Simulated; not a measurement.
# Birefringence of PbO

Litharge (PbO), space group P4/nmm (No. 129); a = 3.990 Å and c = 5.010 Å. The response was computed with PBE, for independent particles, on a mesh of 12 × 12 × 10 k-points.

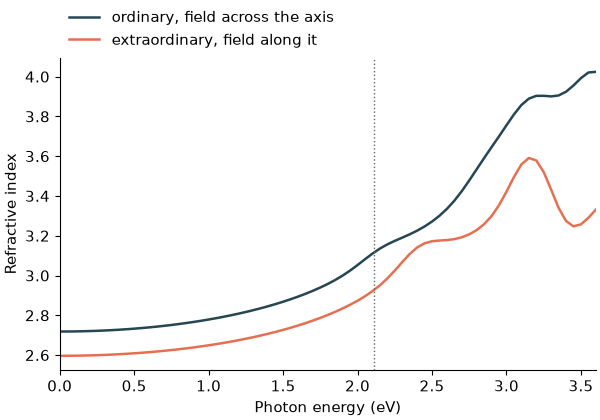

| photon energy (eV) | ordinary | extraordinary | difference |
| --- | --- | --- | --- |
| 0 | 2.718 | 2.596 | −0.122 |
| 1 | 2.779 | 2.649 | −0.130 |

In this calculation the crystal is optically negative below the gap: light polarised along the optic axis sees the lower index, and the difference far below the gap is −0.122. At 2.0 eV, just below the smallest vertical gap on the mesh of 2.11 eV, it is −0.179. The dotted line marks that gap. The run leaves out local fields, which act differently on the two directions, so the difference may come out otherwise with them.

Excitons, which would raise the index near the gap, are left out. The smallest gap of all, 1.15 eV on the mesh, is indirect; the weak absorption that sets in there needs phonons and is missing here. PBE as a rule gives too small a gap, while the missing spin–orbit coupling, sizeable for Pb, as a rule widens it.

Run time: 41 s on 4 threads of Arm Neoverse V2, shared host (SCF and optical response, PBE, PbO, 4 atoms, k-mesh 6×6×5, cutoff 420 eV, dense mesh 12×12×10).
